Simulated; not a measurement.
**Si2P (quartet): trial inputs and their diagnosis**

2 inputs are run for Si2P (quartet) as typed; the log has to tell whether the result can be used and what must change.

The runs use an electronic-structure code, Gaussian basis; the settings change from run to run.

31 further runs of the same task are left out: 2 for a known fault of the program, 16 that didn't finish, 13 set aside as unsound or not needed. Runs told in other sessions of the task aren't counted.

## (1) What is computed

The geometry is a PBE0/def2-TZVP stationary point (not a proven minimum).

3 atoms, charge 0, spin multiplicity 4.

Atoms are counted from 1 here; the program's logs count them from 0.

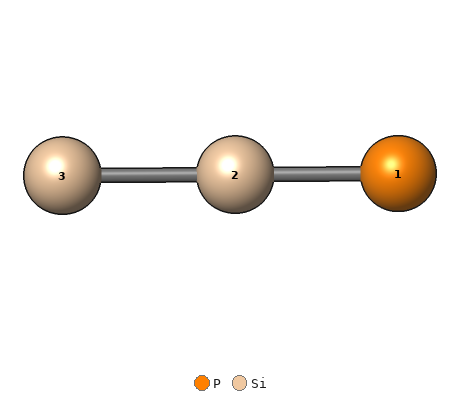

The geometry (phosphorus orange, silicon light orange); atoms are numbered from 1 in the order of the file.

## (2) Input 1

Contents of in.yaml:

```yaml
crystal:
  periodic: [false, false, false]
  atoms:
    - {symbol: P, position_ang: [0.000000, 0.000000, -2.143900]}
    - {symbol: Si, position_ang: [0.000000, 0.000000, -0.041700]}
    - {symbol: Si, position_ang: [0.000000, 0.000000, 2.185600]}
basis:
  gaussian: {orbitals: def2-mTZVP, fitting: {mean_field: def2-universal-jkfit}}
magnetization: {spin_polarized: false, initial_magnetization: 3}
correlation: {active_space: {window: {electrons: 3, orbitals: 1}}}
```

On the command line:

```console
$ dft run in.yaml --threads 1 --pin off --events-out ev --progress --plain --max-ram 2393MiB
```

Log:

```text
Functional definition: HF
  name "HF"
  cite "Fock, Z. Phys. 61, 126 (1930) doi:10.1007/BF01340294"
  parent pbe
  exchange = exact_x
  correlation = 0
384 factors; integrals over basis functions are off by at most 6.8e-2 eV
mean field evaluation 1: about -24989.4801 eV, gradient 1.3e1 eV
mean field evaluation 2: about -24983.1685 eV, gradient 3.2e1 eV
mean field evaluation 4: about -24991.2348 eV, gradient 2.5e0 eV
mean field evaluation 8: about -24991.7935 eV, gradient 1.0e0 eV
mean field evaluation 16: about -24992.7484 eV, gradient 2.2e-1 eV
mean field evaluation 32: about -24991.8481 eV, gradient 1.6e-1 eV
mean field evaluation 64: about -24989.1689 eV, gradient 1.1e1 eV
mean field evaluation 96: about -24992.5351 eV, gradient 3.3e-1 eV
mean field evaluation 128: about -24992.2355 eV, gradient 4.4e0 eV
mean field -24992.74908361 eV, -918.4665881287 hartree, gradient 1.2e-6 eV, S^2 3.750000; 11 other end points of the search recorded, 0 dependent functions left out
reference -24992.74908361 eV, -918.4665881287 hartree; 23, 20 occupied and 43, 46 virtual orbitals, 384 factors
Error: 3 electrons in 1 orbitals form no window around the highest filled level of the reference
```

It took 7 s on 1 thread of Arm Neoverse V1, shared host.

What is wrong: The run stopped with an error. The active window can't be built from these electrons and orbitals. Fix: choose counts that fit the spin, the electrons and the basis.

## (3) Input 2

Contents of in.yaml:

```yaml
crystal:
  periodic: [false, false, false]
  atoms:
    - {symbol: P, position_ang: [0.000000, 0.000000, -2.143900]}
    - {symbol: Si, position_ang: [0.000000, 0.000000, -0.041700]}
    - {symbol: Si, position_ang: [0.000000, 0.000000, 2.185600]}
basis:
  gaussian: {orbitals: 6-31G}
magnetization: {spin_polarized: false, initial_magnetization: 3}
correlation: {method: fic_mrcisd_q_relaxed, electrons: valence, active_space: {window: {electrons: 3, orbitals: 4}}}
accuracy: high
scf: {max_iter: 3}
```

The command is unchanged.

Log:

```text
Error: invalid value for `basis.gaussian`: such a run doesn't read scf.max_iter; remove what it names
```

Wall time 0.03 s (1 thread of Arm Neoverse V1, shared host).

What is wrong: The run was refused. The input holds a key that the program doesn't read here. To mend it, remove it or spell it as the reference does.

## (4) Summary

```
input                         level                ended                                                               cause    time
    1        CASSCF(3,1)/def2-mTZVP  stopped by an error  the active window can't be built from these electrons and orbitals     7 s
    2  MRCISD+Q(relaxed)(3,4)/6-31G              refused            the input holds a key that the program doesn't read here  0.03 s
```

1 stopped by an error, 1 refused.
